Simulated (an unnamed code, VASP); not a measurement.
# CuI: VASP beside the unnamed code

Aim: how closely do two programs agree when they are given the same cell, functional and k mesh? The cell comes out of the VASP series on this material, whose earlier steps may have relaxed, scaled or displaced it; both programs get it as it stands.

Main program and level: unnamed code; plane waves, with VASP 6.6.1 beside it; relaxation of cell and atoms at LDA and relaxation of cell and atoms at HSE06.

## (1) Starting point

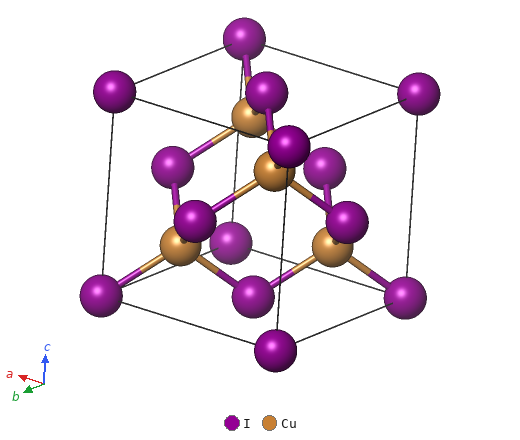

The cell as given, from a free direction (iodine purple, copper orange). This picture shows the conventional cell, with its axes. Bonds to atoms that aren't drawn are left out. Some periodic images of atoms are drawn too.

## (2) the unnamed code: relaxation of cell and atoms, LDA

The unnamed code runs on its default PAW (the set named soft_2) files.

The relaxed volume is the usual yardstick between codes: its relative difference is about their pressure difference at one cell divided by the bulk modulus.

input.yaml reads:

```yaml
crystal:
  lattice:
    - [0.0, 2.9327826294, 2.9327826294]
    - [2.9327826294, 0.0, 2.9327826294]
    - [2.9327826294, 2.9327826294, 0.0]
  atoms:
    - { symbol: I, position: [0.0, 0.0, 0.0] }
    - { symbol: Cu, position: [0.75, 0.75, 0.75] }
hamiltonian:
  xc: lda
  pseudopotentials: { kind: paw }
kpoints:
  mp_grid: { grid: [6, 6, 6] }
scf:
  occupations: { method: gaussian, width: 0.03 }
relax:
  f_tol: 0.01
  max_steps: 60
  cell: { stress_tol: 0.05 }
output:
  forces: true
  stress: true
```

The run is started by

```bash
$ dft run input.yaml --threads 4 --pin off --max-ram 9216MiB --backend cpu --events-out ev --progress --plain --runs-dir out
```

Numbers of over 12 decimals in the logs are rounded to 6 here.

Output:

```text
Engine: dft, aarch64-unknown-linux-gnu
Pseudopotentials: kind: paw
Pseudopotential: I, paw, valence charge 17, recommended cutoff 420 eV (normal), I.paw
Pseudopotential: Cu, paw, valence charge 19, recommended cutoff 420 eV (normal), Cu.paw
Functional definition: SPW92
  exchange = slater_x
  correlation = pw_c
Crystal: 2 atoms, lattice volume = 50.451 Å³
Basis set: ecut = 420 eV, 965 PW (Γ)
Bands: 22, of which v1, the nominal top of the filled ones, is band 18 counted from 1 (17 counted from 0)
Symmetry: 24 space group operations
Space group: F-43m (ITA 216), of the structure as read, at distance tolerance 3.7e-5 Å
k-points: 16 of 216 (time reversal used)
Non-local potential: I, projectors of the file, l = 0: 2, l = 1: 2, l = 2: 2, l = 3: 2
Non-local potential: Cu, projectors of the file, l = 0: 3, l = 1: 2, l = 2: 3, l = 3: 1
PAW form: soft (Blöchl's): semilocal exchange-correlation on the pseudo side does not see the compensation charge
PAW frozen core: I, regenerated for the run's functional, and the local potential with it (the file was generated under x = pbe(κ = 0.804, μ = 0.219515), c = pbe(β = 0.066725))
PAW frozen core: Cu, regenerated for the run's functional, and the local potential with it (the file was generated under x = pbe(κ = 0.804, μ = 0.219515), c = pbe(β = 0.066725))
PAW one-centre angular grid: I, 590 points (default); XC on 64 Gauss nodes
PAW one-centre angular grid: Cu, 590 points (default); XC on 64 Gauss nodes
Initial density: superposition of atomic densities (neutral atoms: chi_scale 0, normalization atom), corrected by the library's trained network
Initial wavefunctions: pseudopotential atomic-orbital guess
Functional: x = slater, c = lda
SCF iter   1: F=—  HF=-13911.803643 eV  |F-HF|=—  |Δ(HF+E_count)|=         —  Δρ=1.12e-2  dr2=2.78e-2  ethr=1.77e-3  ⟨swp⟩=6.1  Hψ=1719  notcnv=0
preconditioner: auto → none  [insulator: Δε(μ)=1.126 eV  Ē_g=9.381 eV  σ=0.030 eV  W_gap=1.00  n_scr=14 (ndim 8)  ℏωp=22.2 eV  f_vac=0.150  D(μ)=0.00/eV (n_scr^D=0)  ε∞_Penn≈6.6]
SCF iter   2: F=—  HF=-13911.809329 eV  |F-HF|=—  |Δ(HF+E_count)|=   5.69e-3  Δρ=1.23e-2  dr2=5.29e-2  ethr=7.71e-5  ⟨swp⟩=2.7  Hψ=847  notcnv=0
SCF iter   3: F=—  HF=-13911.796027 eV  |F-HF|=—  |Δ(HF+E_count)|=   1.33e-2  Δρ=2.95e-3  dr2=1.82e-3  ethr=7.71e-5  ⟨swp⟩=2.2  Hψ=682  notcnv=0
SCF iter   4: F=—  HF=-13911.795776 eV  |F-HF|=—  |Δ(HF+E_count)|=   2.51e-4  Δρ=5.33e-4  dr2=5.86e-5  ethr=5.05e-6  ⟨swp⟩=2.0  Hψ=536  notcnv=0
SCF iter   5: F=—  HF=-13911.795779 eV  |F-HF|=—  |Δ(HF+E_count)|=   2.84e-6  Δρ=8.14e-5  dr2=2.23e-6  ethr=1.63e-7  ⟨swp⟩=1.2  Hψ=382  notcnv=0
SCF iter   6: F=-13911.795779 eV  HF=-13911.795779 eV  |F-HF|=5.51e-10  |Δ(HF+E_count)|=   4.25e-7  Δρ=2.97e-6  dr2=2.60e-9  ethr=2.78e-10  ⟨swp⟩=4.1  Hψ=1568  notcnv=0
SCF 1 converged in 6 iterations: F = -13911.795779 eV  dr2 = 2.60e-9
  greatest PAW one-centre occupation: 1.000 electrons in one spin orbital (limit 2), on the Cu atom at site 1 (counted from 0), in its partial waves of l = 0
relax step   1: F+E_penalty+E_count = -13911.79577857 eV  Δ(F+E_penalty+E_count) = +0.000e0 eV  max|allowed force component| = 6.014e-17 eV/Å  Δτ_max = 0.0000 Å  P = -0.074 GPa  Ω = 50.451 Å³  (6 SCF iters, dr2 threshold 1.00e-7 eV, accepted)
[...]
relax step   2: F+E_penalty+E_count = -13911.79581516 eV  Δ(F+E_penalty+E_count) = -3.660e-5 eV  max|allowed force component| = 1.503e-17 eV/Å  Δτ_max = 0.0000 Å  P = -0.003 GPa  Ω = 50.388 Å³  energy of the carried Pulay correction = +2.128e-5 eV  (5 SCF iters, dr2 threshold 1.37e-8 eV, accepted)
[...]
relax step   3: F+E_penalty+E_count = -13911.79580694 eV  Δ(F+E_penalty+E_count) = +8.228e-6 eV  max|allowed force component| = 1.735e-17 eV/Å  Δτ_max = 0.0000 Å  P = -0.004 GPa  Ω = 50.388 Å³  stress off target by 3.61e-3 GPa  SCF on the basis re-selected at this cell (its energy is not comparable with the rows above)  (4 SCF iters)
basis re-selected at this cell: Δ(F+E_penalty+E_count) = +8.228e-6 eV, ΔP = -0.000 GPa vs the last step (what re-selecting the basis moved, of the pressure what is left beyond the Pulay correction that the steps carried, after the strain that the cell walked since its last selection, with what the two solves' SCF thresholds leave and, on support functions, any second-order correction that the steps lacked; it is no m [...]
SCF converged after 4 iterations
Free energy (F): -13911.795807 eV
Harris-Foulkes:  -13911.795807 eV  (|F-HF|=7.28e-12)
Internal energy: -13911.795807 eV  (E = F + TS)
E sigma→0 (E₀):  -13911.795807 eV
Fermi energy:    9.931198 eV
--- Per-component energies (eV) ---
  E_band       = -834.434979
  E_kinetic    = 492.637311
  E_local      = -7389.072497  (includes V_loc(G=0)·N_el)
  E_nonlocal   = 320.822588
  E_hartree    = 3437.969043
  E_xc         = -215.435120
  E_vxc        = -243.017141  (∫ρ·V_xc dr)
  E_paw        = -6264.192123  (= ΣΔE_a)
  E_vpaw       = -891.743320  (= ΣTr[D̂ρ^β])
  E_aug_tail   = 0.000301  (compensation charges beyond the density's cutoff)
  E_ewald      = -4295.756187
  E_core_change = 1.230875  (= ΣΔE_core)
  E_smearing   = -0.000000  (= −TS)
  E_closure    = 0.000000  (closes the sum)
  Σ components = -13911.795807   (vs F -13911.795807, Δ=0.00e0)
--- Forces (eV/Å), atoms counted from 1 ---
  atom   1  I     -0.00000000     0.00000000     0.00000000
  atom   2  Cu     0.00000000     0.00000000    -0.00000000
  max |Σ_I F_I| component: 6.01e-17 eV/Å
--- Stress (GPa, compression-positive) ---
       -0.003612      -0.000000      -0.000000
       -0.000000      -0.003612      -0.000000
       -0.000000       0.000000      -0.003612
  P = ⅓ Tr σ = -0.0036 GPa (-0.036 kbar)
--- Relaxed structure (2 steps of the walk, 2 accepted, 1 SCFs on fresh bases) ---
  F+E_penalty+E_count = -13911.79580694 eV   max|allowed force component| = 1.735e-17 eV/Å   (the final SCF, on the basis selected at the relaxed cell)
  cell:  # Å, volume = 50.3877 Å³
    - [0, 2.931556, 2.931556]
    - [2.931556, 0, 2.931556]
    - [2.931556, 2.931556, 0]
  atoms:
    - { symbol: I, position: [0, 0, 0] }
    - { symbol: Cu, position: [0.750000, 0.750000, 0.750000] }
```

Elapsed: 2.1 s, on 4 threads of Arm Neoverse V1, shared host; peak memory 0.34 GiB.

## (3) VASP: relaxation of cell and atoms, LDA

The same cell, functional (in two slightly different forms), mesh and smearing now go to VASP, with its own data sets and cutoff.

Lines of VASP's logs that name or quote its potential files are left out.

INCAR reads:

```
SYSTEM = CuI
PREC = Accurate
ENCUT = 450
EDIFF = 1E-06
NELM = 100
ISMEAR = 0
SIGMA = 0.03
LREAL = .FALSE.
ALGO = Normal
GGA = CA
NBANDS = 15
LASPH = .TRUE.
LORBIT = 11
LWAVE = .FALSE.
LCHARG = .FALSE.
KPAR = 4
IBRION = 2
NSW = 50
ISIF = 3
EDIFFG = -0.006
```

POSCAR reads:

```
CuI
1.0
    0.0000000000      2.9327826294      2.9327826294
    2.9327826294      0.0000000000      2.9327826294
    2.9327826294      2.9327826294      0.0000000000
I Cu
1 1
Direct
    0.0000000000      0.0000000000      0.0000000000
    0.7500000000      0.7500000000      0.7500000000
```

KPOINTS reads:

```
Automatic mesh
0
Gamma
6 6 6
0 0 0
```

The projector-augmented-wave data sets are I and Cu (LDA family, release 64).

The run is started by

```bash
$ mpirun -np 4 vasp_std
```

Output:

```text
[banner, memory and clock lines left out]
running    4 mpi-ranks, on    1 nodes
 distrk:  each k-point on    1 cores,    4 groups
 distr:  one band on    1 cores,    1 groups

 POSCAR found type information on POSCAR I Cu
 POSCAR found :  2 types and       2 ions
 LDA part: xc-table for (Slater(with rela. corr.)+CA(PZ))
 , standard interpolation
 POSCAR, INCAR and KPOINTS ok, starting setup
 FFT: planning ... GRIDC
 FFT: planning ... GRID_SOFT
 FFT: planning ... GRID
 WAVECAR not read
 entering main loop
       N       E                     dE             d eps       ncg     rms          rms(c)
DAV:   1     0.914375318886E+02    0.91438E+02   -0.68968E+03   480   0.118E+03
DAV:   2    -0.845260906982E+00   -0.92283E+02   -0.85389E+02   487   0.237E+02
DAV:   3    -0.714497800570E+01   -0.62997E+01   -0.61985E+01   642   0.652E+01
DAV:   4    -0.731484654042E+01   -0.16987E+00   -0.16978E+00   551   0.998E+00
DAV:   5    -0.732366748489E+01   -0.88209E-02   -0.88206E-02   754   0.265E+00    0.641E+00
DAV:   6    -0.721582379187E+01    0.10784E+00   -0.39771E+00   487   0.592E+01    0.403E+00
DAV:   7    -0.699983545793E+01    0.21599E+00   -0.95543E-01   536   0.359E+01    0.198E+00
DAV:   8    -0.699667451776E+01    0.31609E-02   -0.54540E-02   776   0.379E+00    0.534E-01
DAV:   9    -0.699265539159E+01    0.40191E-02   -0.11155E-02   606   0.337E+00    0.266E-01
DAV:  10    -0.699267441398E+01   -0.19022E-04   -0.65726E-04   629   0.176E-01    0.183E-01
DAV:  11    -0.699250652127E+01    0.16789E-03   -0.94723E-04   613   0.109E+00    0.385E-02
DAV:  12    -0.699250705947E+01   -0.53820E-06   -0.11590E-04   701   0.168E-01    0.430E-02
DAV:  13    -0.699250599244E+01    0.10670E-05   -0.36224E-06   676   0.137E-02    0.179E-02
DAV:  14    -0.699250494786E+01    0.10446E-05   -0.14490E-06   490   0.340E-02    0.754E-03
DAV:  15    -0.699250475771E+01    0.19015E-06   -0.82017E-07   345   0.248E-02
   1 F= -.69925048E+01 E0= -.69925048E+01  d E =-.699250E+01
 curvature:   0.00 expect dE= 0.000E+00 dE for cont linesearch  0.000E+00
 trial: gam= 0.00000 g(F)=  0.774E-47 g(S)=  0.680E-04 ort = 0.000E+00 (trialstep = 0.100E+01)
 search vector abs. value=  0.680E-04
 bond charge predicted
       N       E                     dE             d eps       ncg     rms          rms(c)
DAV:   1    -0.699393273850E+01   -0.14278E-02   -0.20431E-02   487   0.347E+00    0.292E-01
DAV:   2    -0.699314947944E+01    0.78326E-03   -0.11933E-02   480   0.357E+00    0.128E-01
DAV:   3    -0.699258880290E+01    0.56068E-03   -0.24647E-03   494   0.175E+00    0.509E-02
DAV:   4    -0.699254329904E+01    0.45504E-04   -0.14497E-04   586   0.109E-01    0.179E-02
DAV:   5    -0.699254050805E+01    0.27910E-05   -0.53400E-06   667   0.586E-02    0.149E-02
DAV:   6    -0.699253900769E+01    0.15004E-05   -0.91701E-07   348   0.150E-02    0.498E-03
DAV:   7    -0.699253877933E+01    0.22836E-06   -0.49788E-07   289   0.206E-02
   2 F= -.69925388E+01 E0= -.69925388E+01  d E =-.340216E-04
 trial-energy change:   -0.000034  1 .order   -0.000029   -0.000068    0.000010
 step:   0.9063(harm=  0.8740)  dis= 0.00000  next Energy=    -6.992539 (dE=-0.345E-04)
 reached required accuracy - stopping structural energy minimisation
```

Parts of OUTCAR (step 3):

```text
ion  position               nearest neighbor table
   1  0.000  0.000  0.000-   2 2.54   2 2.54   2 2.54   2 2.54
   2  0.750  0.750  0.750-   1 2.54   1 2.54   1 2.54   1 2.54

  LATTYP: Found a face centered cubic cell.
 ALAT       =     5.8655652588

 Subroutine GETGRP returns: Found 24 space group operations
 (whereof 24 operations were pure point group operations)

The static configuration has the point symmetry T_d .

 Found     16 irreducible k-points:

   k-points           NKPTS =     16   k-points in BZ     NKDIM =     16   number of bands    NBANDS=     15

   dimension x,y,z NGX =    30 NGY =   30 NGZ =   30
   dimension x,y,z NGXF=    60 NGYF=   60 NGZF=   60

   ENCUT  =  450.0 eV  33.07 Ry    5.75 a.u.   7.17  7.17  7.17*2*pi/ulx,y,z

   NELECT =      18.0000    total number of electrons

 k-points in reciprocal lattice and weights: Automatic mesh
   0.00000000  0.00000000  0.00000000       0.005
   0.16666667  0.00000000  0.00000000       0.037
   0.33333333  0.00000000  0.00000000       0.037
   0.50000000  0.00000000  0.00000000       0.019
   0.16666667  0.16666667  0.00000000       0.028
   0.33333333  0.16666667  0.00000000       0.111
   0.50000000  0.16666667  0.00000000       0.111
  -0.33333333  0.16666667  0.00000000       0.111
  -0.16666667  0.16666667  0.00000000       0.056
[...]
-0.33333333  0.33333333  0.16666667       0.111
  -0.33333333  0.50000000  0.16666667       0.056

 average (electrostatic) potential at core
       1 -92.0887       2 -66.0721

 E-fermi :   5.5543

 k-point     1 :       0.0000    0.0000    0.0000
  band No.  band energies     occupation
    ...
      5       2.9670      2.00000
      6       2.9670      2.00000
      7       5.3491      2.00000
      8       5.3491      2.00000
      9       5.3491      2.00000
     10       6.6339      0.00000
     11      10.0971      0.00000
     12      10.0971      0.00000
     13      10.0971      0.00000
     14      13.4682      0.00000
    ...

 k-point     2 :       0.1667    0.0000    0.0000
  band No.  band energies     occupation
    ...
      5       2.9552      2.00000
      6       2.9552      2.00000
      7       4.2400      2.00000
      8       5.0984      2.00000
      9       5.0984      2.00000
     10       7.5870      0.00000
     11      10.2125      0.00000
     12      10.4945      0.00000
     13      10.4945      0.00000
     14      14.1750      0.00000
    ...

 k-point     3 :       0.3333    0.0000    0.0000
  band No.  band energies     occupation
    ...
      5       2.9666      2.00000
      6       2.9666      2.00000
      7       3.3361      2.00000
      8       4.6610      2.00000
      9       4.6610      2.00000
     10       7.6200      0.00000
     11      10.7585      0.00000
     12      10.7585      0.00000
     13      12.0048      0.00000
     14      13.9012      0.00000
    ...

  Total        0.0044208      0.0044208      0.0044208      0.0000000     -0.0000000      0.0000000
  in kB        0.1407026      0.1407026      0.1407026      0.0000000     -0.0000000      0.0000000
  external PRESSURE =       0.1407026 kB  Pullay stress =       0.0000000 kB

  energy-cutoff  :      450.00
  volume of cell :       50.34
      direct lattice vectors                 reciprocal lattice vectors
     0.000000000  2.930614300  2.930614300    -0.170612694  0.170612694  0.170612694
     2.930614300  0.000000000  2.930614300     0.170612694 -0.170612694  0.170612694
     2.930614300  2.930614300 -0.000000000     0.170612694  0.170612694 -0.170612694

 POSITION                                       TOTAL-FORCE (eV/Angst)
 -----------------------------------------------------------------------------------
      5.86123      2.93061      2.93061         0.000000      0.000000      0.000000
      4.39592      4.39592      4.39592        -0.000000     -0.000000     -0.000000
 -----------------------------------------------------------------------------------
    total drift:                               -0.000000     -0.000000     -0.000000

  FREE ENERGIE OF THE ION-ELECTRON SYSTEM (eV)
  ---------------------------------------------------
  free  energy   TOTEN  =        -6.9925387793 eV

  energy  without entropy=       -6.9925387793  energy(sigma->0) =       -6.99253878

 reached required accuracy - stopping structural energy minimisation

 total charge
# of ion       s       p       d       tot
------------------------------------------
    1        1.494   2.779   0.068   4.341
    2        0.370   0.332   9.327  10.029
--------------------------------------------------
tot          1.864   3.110   9.395  14.370

[... 3 further parts left out ...]
```

## (4) Comparison

Known differences besides the PAW data sets themselves: the two LDA forms differ slightly; both relaxations stop at a tolerance, which leaves soft axes loose, and VASP keeps its plane-wave basis; the data sets hold 36 valence electrons in the unnamed code (default PAW (the set named soft_2) files) and 18 in VASP; the cutoff is 420 eV in the unnamed code and 450 eV in VASP; the unnamed code makes its cores anew for this functional, VASP keeps those of its LDA data sets; the unnamed code adds a Pulay correction to the stress that steers its cell, VASP none. Total energies have different zeros and are not compared.

The two programs side by side:

```csv
quantity,unnamed code,VASP,difference
volume (Å³),50.39,50.34,+0.10 %
"edge a after relaxation, in the typed setting (Å)",4.146,4.144,+0.03 %
```

The walks stopped with 0.00 GPa left in the unnamed code and 0.01 GPa in VASP; each walk ends within a tolerance, so the volume difference is uncertain by about these residues over the bulk modulus, most in soft cells.

(Continued in part 2 of 2.)

[Lines on the potential files, build, host, timing and source positions are cut from VASP's logs without a mark.]

[Logs are printed without paths, hosts, clocks, repeated set-up lines and the standing remarks that a program may print on its own settings, such as how far it seeks lower states.]

[Hosts, paths, dates, database ids (printed as entryN), source tags and the programs' standing remarks are cut or masked in the printed files.]
